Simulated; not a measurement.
## Single-point calculation of LuRh$_{2}$Si$_{2}$

System: LuRh$_{2}$Si$_{2}$ (I4/mmm, 5 atoms in the cell).
Method: DFT PBE, scalar-relativistic, plane waves, PAW; levels and slopes on a dense k mesh at the converged density, no spin polarisation.

The structure derives from an entry of the Crystallography Open Database. Figures and captions count atoms from 1; the log counts them from 0 in places.

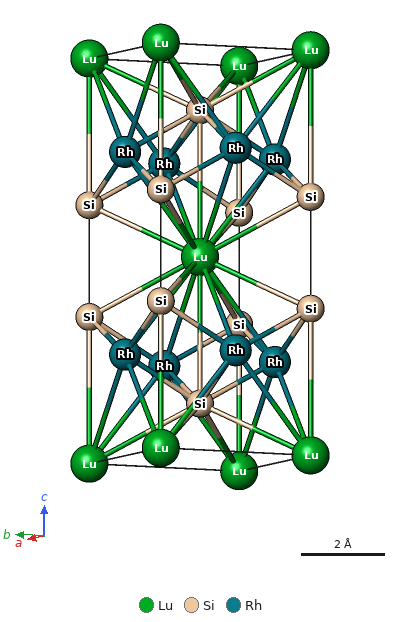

Fig. 1: The structure as given in the input (ball-and-stick view of the cell 2 times as large as that of the calculation, set on its symmetry axes, seen at an oblique angle).

### Input file
```yaml
crystal:
  lattice:
    - [-2.0025, 2.0025, 4.915]
    - [2.0025, -2.0025, 4.915]
    - [2.0025, 2.0025, -4.915]
  atoms:
    - { symbol: Lu, position: [0.0, 0.0, 0.0] }
    - { symbol: Si, position: [0.362, 0.362, 0.0] }
    - { symbol: Si, position: [0.638, 0.638, 0.0] }
    - { symbol: Rh, position: [0.75, 0.25, 0.5] }
    - { symbol: Rh, position: [0.25, 0.75, 0.5] }
basis:
  ecutwfc: 420
kpoints:
  mp_grid: { grid: [14, 14, 14] }
hamiltonian:
  xc: pbe
scf:
  occupations: { method: gaussian, width: 0.05 }
output:
  forces: true
  eigenvalues: true
  eigenstates:
    nscf_kmesh: { grid: [28, 28, 28] }
    top_band: c6
    de_dk: true
    localisation: true
  stress: true
checkpoint:
  write: ck
  compress: false
  write_wavefunctions: false
  write_every: 100000
```

Command:
```bash
dft run input.yaml --threads 2 --pin off --max-ram 5120MiB --backend cpu --events-out ev --progress --plain --runs-dir out
```

### What the program printed
```
basis.fft_grid_basis auto: the FFT boxes are laid along the combinations [[1, 0, 1], [0, 1, 1], [0, 0, 1]] of the cell's own vectors, 4.005, 4.005 and 5.672 Å long. The dense box has 27×27×40 points. Along the cell's own vectors, as sized, it would have 40×40×40, 2.19 times as many. Of the 16 symmetry operations that the crystal satisfies within crystal.symmetry.tolerance (time reversal apart; of a slab, those that keep its plane) the dense box along the cell's own vectors carries 16, and the one as laid loses 12 of those. basis.fft_grid_basis: typed keeps the cell's own vectors: state it where this run's energies or levels are differenced outside the engine with another run's, or held beside a run that keeps those vectors.
Engine: dft, x86_64-unknown-linux-gnu
Pseudopotentials: kind: paw
Pseudopotential: Lu, paw, valence charge 25, recommended cutoff 420 eV (normal), Lu.paw
Pseudopotential: Si, paw, valence charge 4, recommended cutoff 420 eV (normal), Si.paw
Pseudopotential: Rh, paw, valence charge 17, recommended cutoff 420 eV (normal), Rh.paw
Functional definition: PBE
  parameter kappa = 0.804
  parameter beta = 0.06672455060314922
  exchange = pbe_x(kappa = kappa, mu = beta*pi^2/3)
  correlation = pbe_c(beta = beta)
Crystal: 5 atoms, lattice volume = 78.837 Å³
Basis set: ecut = 420 eV, 1533 PW (Γ), FFT grids on a1+a3, a2+a3, a3, exchange–correlation on 54×54×80 points (8 copies of the dense FFT grid, shifted against one another)
Bands: 41, of which v1, the nominal top of the filled ones, is band 34 counted from 1 (33 counted from 0)
Symmetry: 16 space group operations
Space group: I4/mmm (ITA 139), of the structure as read, at distance tolerance 4.3e-5 Å
k-points: 244 of 2744
Non-local potential: Lu, projectors of the file, l = 0: 3, l = 1: 2, l = 2: 2, l = 3: 3
Non-local potential: Si, projectors of the file, l = 0: 2, l = 1: 2, l = 2: 2
Non-local potential: Rh, projectors of the file, l = 0: 3, l = 1: 2, l = 2: 2, l = 3: 1
PAW form: soft (Blöchl's): semilocal exchange-correlation on the pseudo side does not see the compensation charge
PAW one-centre angular grid: Lu, 590 points (default); XC on 64 Gauss nodes
PAW one-centre angular grid: Si, 110 points (default); XC on 64 Gauss nodes
PAW one-centre angular grid: Rh, 590 points (default); XC on 64 Gauss nodes
Initial density: superposition of atomic densities (neutral atoms: chi_scale 0, normalization atom), corrected by the library's trained network
Initial wavefunctions: pseudopotential atomic-orbital guess
Functional: x = pbe(κ = 0.804, μ = 0.2195149727645171), c = pbe(β = 0.06672455060314922)
SCF iter   1: F=—  HF=-28814.519854 eV  |F-HF|=—  |Δ(HF+E_count)|=         —  Δρ=4.77e-3  dr2=2.67e-2  ethr=1.77e-3  ⟨swp⟩=7.4  Hψ=48498  notcnv=0  defer=27
preconditioner: auto → Kerker (q_TF=auto, 2.655 Å⁻¹)  [metal: Δε(μ)=0.004 eV  Ē_g=10.541 eV  σ=0.050 eV  W_gap=0.04  n_scr=32 (ndim 8)  ℏωp=29.3 eV  f_vac=0.000  D(μ)=1.75/eV (n_scr^D=10)]
SCF iter   2: F=—  HF=-28814.513409 eV  |F-HF|=—  |Δ(HF+E_count)|=   6.44e-3  Δρ=2.50e-3  dr2=1.14e-2  ethr=3.98e-5  ⟨swp⟩=2.4  Hψ=20683  notcnv=0  defer=260
SCF iter   3: F=—  HF=-28814.511605 eV  |F-HF|=—  |Δ(HF+E_count)|=   1.80e-3  Δρ=8.65e-4  dr2=6.70e-4  ethr=1.70e-5  ⟨swp⟩=2.0  Hψ=14057  notcnv=0  defer=260
SCF iter   4: F=—  HF=-28814.511540 eV  |F-HF|=—  |Δ(HF+E_count)|=   6.52e-5  Δρ=5.97e-4  dr2=4.15e-4  ethr=1.00e-6  ⟨swp⟩=3.0  Hψ=21490  notcnv=0  defer=260
SCF iter   5: F=—  HF=-28814.511220 eV  |F-HF|=—  |Δ(HF+E_count)|=   3.20e-4  Δρ=2.31e-4  dr2=4.24e-5  ethr=6.19e-7  ⟨swp⟩=3.0  Hψ=18818  notcnv=0  defer=260
SCF iter   6: F=—  HF=-28814.511212 eV  |F-HF|=—  |Δ(HF+E_count)|=   8.18e-6  Δρ=9.06e-5  dr2=4.72e-6  ethr=6.33e-8  ⟨swp⟩=2.0  Hψ=18343  notcnv=0  defer=287
SCF iter   7: F=—  HF=-28814.511212 eV  |F-HF|=—  |Δ(HF+E_count)|=   1.57e-7  Δρ=2.28e-5  dr2=4.13e-7  ethr=7.05e-9  ⟨swp⟩=2.4  Hψ=17279  notcnv=0  defer=287
SCF iter   8: F=—  HF=-28814.511212 eV  |F-HF|=—  |Δ(HF+E_count)|=   1.46e-8  Δρ=8.19e-6  dr2=4.06e-8  ethr=6.16e-10  ⟨swp⟩=2.3  Hψ=16206  notcnv=0  defer=287
SCF iter   9: F=—  HF=-28814.511212 eV  |F-HF|=—  |Δ(HF+E_count)|=   4.17e-9  Δρ=1.38e-6  dr2=8.07e-10  ethr=6.05e-11  ⟨swp⟩=2.2  Hψ=16516  notcnv=0  defer=287
SCF iter  10: F=—  HF=-28814.511212 eV  |F-HF|=—  |Δ(HF+E_count)|=  5.09e-11  Δρ=2.91e-7  dr2=3.77e-11  ethr=1.20e-12  ⟨swp⟩=2.2  Hψ=18060  notcnv=0  defer=287
SCF iter  11: F=-28814.511212 eV  HF=-28814.511212 eV  |F-HF|=7.28e-12  |Δ(HF+E_count)|=  7.28e-12  Δρ=8.09e-8  dr2=3.27e-12  ethr=1.00e-12  ⟨swp⟩=14.3  Hψ=76370  notcnv=0
SCF 1 converged in 11 iterations: F = -28814.511212 eV  dr2 = 3.27e-12
  greatest PAW one-centre occupation: 1.000 electrons in one spin orbital (limit 2), on the Rh atom at site 4 (counted from 0), in its partial waves of l = 0
```

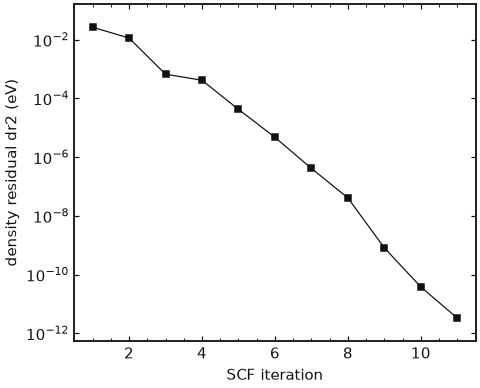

Fig. 2: Convergence of the self-consistent field: density residual dr2 against the SCF iteration. The residual falls at every step.

```
NSCF: frozen V_eff on 1639 k-points
SCF converged after 11 iterations
Free energy (F): -28814.511212 eV
Harris-Foulkes:  -28814.511212 eV  (|F-HF|=7.28e-12)
Internal energy: -28814.508287 eV  (E = F + TS)
E sigma→0 (E₀):  -28814.509750 eV
Entropy (-TS):   -0.002925 eV (-0.585 meV/atom)
Fermi energy:    17.162389 eV
--- Per-component energies (eV) ---
  E_band       = -215.765633
  E_kinetic    = 1664.194894
  E_local      = -11078.904105  (includes V_loc(G=0)·N_el)
  E_nonlocal   = 1334.598922
  E_hartree    = 4489.360179
  E_xc         = -780.671442
  E_vxc        = -920.082134  (∫ρ·V_xc dr)
  E_paw        = -15573.618680  (= ΣΔE_a)
  E_vpaw       = -194.295376  (= ΣTr[D̂ρ^β])
  E_aug_tail   = 0.001827  (compensation charges beyond the density's cutoff)
  E_ewald      = -8869.469882
  E_smearing   = -0.002925  (= −TS)
  E_closure    = -0.000000  (closes the sum)
  Σ components = -28814.511212   (vs F -28814.511212, Δ=0.00e0)
--- Forces (eV/Å), atoms counted from 1 ---
  atom   1  Lu     0.00000000     0.00000000     0.00000000
  atom   2  Si    -0.00000000    -0.00000000     3.47071165
  atom   3  Si     0.00000000    -0.00000000    -3.47071165
  atom   4  Rh     0.00000000     0.00000000     0.00000000
  atom   5  Rh     0.00000000    -0.00000000     0.00000000
  max |Σ_I F_I| component: 1.78e-15 eV/Å
--- Stress (GPa, compression-positive) ---
       13.222654       0.000000      -0.000000
        0.000000      13.222654      -0.000000
        0.000000       0.000000       9.140182
  P = ⅓ Tr σ = 11.8618 GPa (118.618 kbar)
--- Band table (eV; the first three rows and the last of 244) ---
  k-point 0: bands = ["-62.1459", "-62.1048", "-39.3061", "-30.2831", "-30.2831", "-30.0585", "-30.0585", "-29.9413", "-29.8884", "-10.0042", "-9.9600", "-9.9600", "5.6817", "8.2456", "10.3517", "11.4363", "11.5513", "11.5513", "11.9070", "11.9290", "11.9290", "11.9406", "11.9415", "12.0949", "12.0949", "13.3789", "13.9287", "13.9287", "14.6936", "15.0629", "15.5606", "15.8668", "15.8668", "16.6238", "16.8006", "20.0751", "20.0751", "20.2998", "20.4033", "21.5643", "22.5176"]
  k-point 1: bands = ["-62.1449", "-62.1058", "-39.3060", "-30.2848", "-30.2711", "-30.0714", "-30.0574", "-29.9399", "-29.8897", "-10.0037", "-9.9632", "-9.9626", "5.7837", "8.2955", "10.4452", "11.3699", "11.5995", "11.6059", "11.9071", "11.9288", "11.9297", "11.9372", "11.9430", "12.0808", "12.1046", "13.0836", "13.8478", "14.2431", "14.6018", "14.9538", "15.4046", "15.5673", "15.8153", "16.7416", "16.9262", "19.0614", "20.2645", "20.4388", "20.9684", "22.1930", "22.2785"]
  k-point 2: bands = ["-62.1420", "-62.1086", "-39.3057", "-30.2892", "-30.2372", "-30.1074", "-30.0542", "-29.9360", "-29.8932", "-10.0024", "-9.9719", "-9.9699", "6.0764", "8.4354", "10.6683", "11.2063", "11.7442", "11.7473", "11.9073", "11.9232", "11.9299", "11.9316", "11.9465", "12.0748", "12.1512", "12.7014", "13.4344", "14.4188", "14.6684", "14.6761", "14.8452", "15.5260", "15.6674", "16.5971", "17.2299", "18.1680", "20.6007", "20.7442", "21.2396", "21.6821", "22.4456"]
  k-point 243: bands = ["-62.1459", "-62.1048", "-39.3063", "-30.2832", "-30.2832", "-30.0585", "-30.0585", "-29.9407", "-29.8883", "-10.0132", "-9.9589", "-9.9589", "6.7183", "7.1684", "10.0761", "11.4197", "11.6337", "11.6337", "11.8333", "11.9151", "11.9151", "11.9350", "11.9372", "11.9372", "11.9969", "12.7554", "13.7247", "13.7247", "13.7541", "15.0766", "16.3714", "16.3714", "16.6237", "17.4694", "18.4925", "19.8937", "20.7559", "20.7559", "20.8835", "20.9039", "22.7932"]
--- Fermi surface from the table of eigenstates, both spin states counted (twice the sheets' area in a run without spin) ---
  How far the three rows differ hints at the mesh's error and does not bound it.
  reading                E - E_F (eV)   area (Å⁻²)  resistivity times mean free path along x, y, z (Ω·m²), under one mean free path over the surface
  by tetrahedra               -0.0093       22.544  1.4580e-15  1.4580e-15  1.1898e-15
  by the states' slopes       -0.0050       22.557  1.4636e-15  1.4636e-15  1.1806e-15
  on every second point       -0.0177       22.212  1.5124e-15  1.5124e-15  1.1665e-15
```

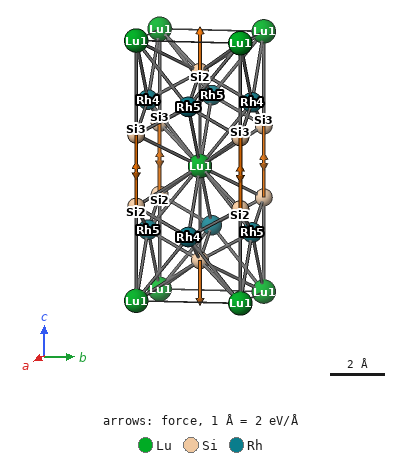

Fig. 3: Forces on the atoms as orange arrows (ball-and-stick view of the cell 2 times as large as that of the calculation, set on its symmetry axes, seen slightly off an axis; atoms are numbered from 1 in the order of the input). The largest act on Si2, Si3 (3.47 eV/Å). The geometry is not a stationary point of this energy.

### Summary

| quantity | value |
| --- | --- |
| outcome | converged |
| space group (tolerance 0.01 Å) | I4/mmm (139) |
| electrons treated | 67 |
| free energy | −28814.5112 eV |
| Fermi energy | 17.162 eV |
| pressure | 11.86 GPa |
| largest force (length of the vector) | 3.471 eV/Å |
| hardware | 2 threads of Intel Xeon @ 2.50GHz (Skylake/Cascade Lake), 64 GiB of memory available, shared host |
| wall time | 2.3 min (CPU time 4.5 min) |
| peak memory | 2.3 GiB |

The cell is under a pressure of 11.9 GPa at this level, so it is not at its equilibrium volume.
